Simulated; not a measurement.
# Electron bands of AlN

AlN in the hexagonal space group P6₃mc; a = 3.113 Å and c = 4.981 Å. The bands below were taken from a PBE calculation by the program (a plane-wave cutoff of 420 eV and 12 × 12 × 6 k-points). Dots are the computed points. Zero is the top of the valence band.

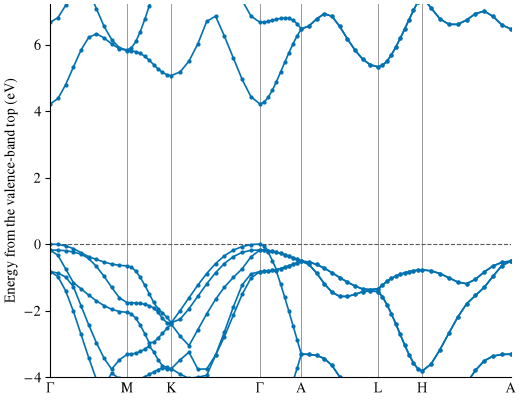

Both band edges lie at Γ on this path. The gap is 4.21 eV and direct on this path, to within 0.01 eV. PBE as a rule gives too small a gap, so the measured one is probably larger.

```
point  highest filled (eV)  lowest empty (eV)  difference (eV)
    Γ                 0.00               4.21             4.21
    M                −0.65               5.82             6.47
    K                −2.36               5.07             7.43
    A                −0.51               6.47             6.98
    L                −1.35               5.33             6.68
    H                −0.78               7.43             8.21
```

Some of these levels lie outside the frame of the plot.

Cost of the run (SCF and bands, PBE, AlN, 4 atoms, k-mesh 12×12×6, cutoff 420 eV): 7.8 s of wall time on 1 × NVIDIA H100 80GB HBM3 (shared by up to 6 runs) with 3 threads of AMD EPYC 7R13 (Zen 3), shared host.
